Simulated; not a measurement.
## Single-point calculation, with input and output: CH₄AlOSi (charge +1)

The run: single-point calculation of CH₄AlOSi, charge +1. Method and program: RKS wB97M-V/def2-TZVPP.

The geometry comes from this level: PBE0-D4/def2-TZVP.

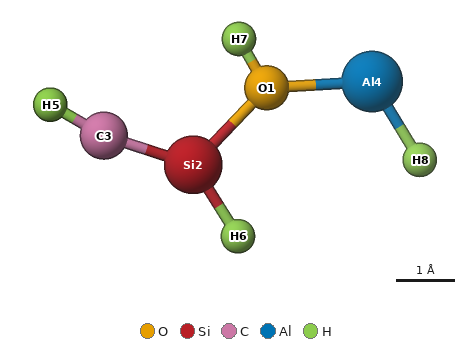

**Figure 1.** The structure as given in the input (ball-and-stick view, seen on its broad side; atoms are numbered from 1 in the order of the input). Sticks mark near contacts. Bond lengths as drawn: Al–H 1.59 Å, Al–O 1.84 Å, C–H 1.07 Å, C–Si 1.63 Å, H–O 0.97 Å, H–Si 1.46 Å and O–Si 1.85 Å.

## Input
```yaml
crystal:
  periodic: [false, false, false]
  atoms:
    - {symbol: O, position_ang: [-0.133575, -0.755618, -0.376526]}
    - {symbol: Si, position_ang: [0.113252, 0.937517, 0.315545]}
    - {symbol: C, position_ang: [-0.373408, 2.172629, -0.633471]}
    - {symbol: Al, position_ang: [0.164773, -2.487166, 0.157375]}
    - {symbol: H, position_ang: [-0.735192, 2.825176, -1.407133]}
    - {symbol: H, position_ang: [0.693324, 0.695947, 1.633953]}
    - {symbol: H, position_ang: [-0.530816, -0.636793, -1.256282]}
    - {symbol: H, position_ang: [0.809842, -2.726648, 1.587028]}
basis:
  gaussian: {orbitals: def2-TZVPP}
total_charge: 1
hamiltonian: {xc: {name: wB97M-V}}
```

Launched with:
```bash
dft run in.yaml --threads 2 --pin off --events-out ev --progress --plain --max-ram 4352MiB
```

## Log
```
Functional definition: wB97M-V
  name "wB97M-V"
  cite "Mardirossian & Head-Gordon, J. Chem. Phys. 144, 214110 (2016) doi:10.1063/1.4952647"
  cite "Becke, J. Chem. Phys. 107, 8554 (1997) doi:10.1063/1.475007"
  cite "Vydrov & Van Voorhis, J. Chem. Phys. 133, 244103 (2010) doi:10.1063/1.3521275"
  # Of w^i u^j: cxij and so on, Table III.
  parameter omega = 0.3/bohr
  parameter cx = 0.15
  parameter cx01 = 1.007
  parameter cx10 = 0.259
  parameter css00 = 0.443
  parameter css04 = -1.437
  parameter css10 = -4.535
  parameter css20 = -3.390
  parameter css43 = 4.278
  parameter cos00 = 1.000
  parameter cos10 = 1.358
  parameter cos20 = 2.924
  parameter cos21 = -8.812
  parameter cos60 = -1.390
  parameter cos61 = 9.142
  parameter b = 6.0
  parameter c = 0.01
  gx(w, u) = 1 - cx + cx01*u + cx10*w
  gss(w, u) = css00 + css04*u^4 + css10*w + css20*w^2 + css43*w^4*u^3
  gos(w, u) = cos00 + cos10*w + (cos20 + cos21*u)*w^2 + (cos60 + cos61*u)*w^6
  exchange = spin_sum(e_x_unif_sr(omega)*gx(b97_w, b97_u_x)) + cx*exact_x_sr(omega) + exact_x_lr(omega)
  correlation = spin_sum(e_c_pw_mod_same_spin*gss(b97_w, b97_u_same))
      + integral(e_c_pw_mod_opposite_spin*gos(b97_w_opposite, b97_u_opposite)) + vv10(b, c)
1130 factors; their error is unknown
265 factors; integrals over basis functions are off by at most 1.7e-5 eV
mean field evaluation 1: about -17588.2381 eV, gradient 9.8e1 eV
mean field evaluation 2: about -17498.6612 eV, gradient 1.5e2 eV
mean field evaluation 4: about -17609.6009 eV, gradient 2.4e1 eV
mean field evaluation 8: about -17611.0285 eV, gradient 3.8e-1 eV
mean field evaluation 16: about -17611.0443 eV, gradient 2.1e-3 eV
mean field -17611.04426087 eV, -647.1939393925 hartree, gradient 4.8e-5 eV, S^2 0.000000; 2 other end points of the search recorded, 0 dependent functions left out
reference -17611.04431473 eV, -647.1939413716 hartree; 22, 22 occupied and 180, 180 virtual orbitals, 1130 factors
Total energy: -17611.04431473 eV, -647.1939413716 hartree
```

## Results in brief

```json
{"quantity": "outcome", "value": "converged"}
{"quantity": "total energy", "value": "−17611.0443 eV"}
{"quantity": "SCF solution under orbital rotations", "value": "stable"}
{"quantity": "hardware", "value": "2 threads of Intel Xeon, 31 GiB of memory available, shared host"}
{"quantity": "wall time", "value": "8.5 s (CPU time 16 s)"}
{"quantity": "peak memory", "value": "0.47 GiB"}
```
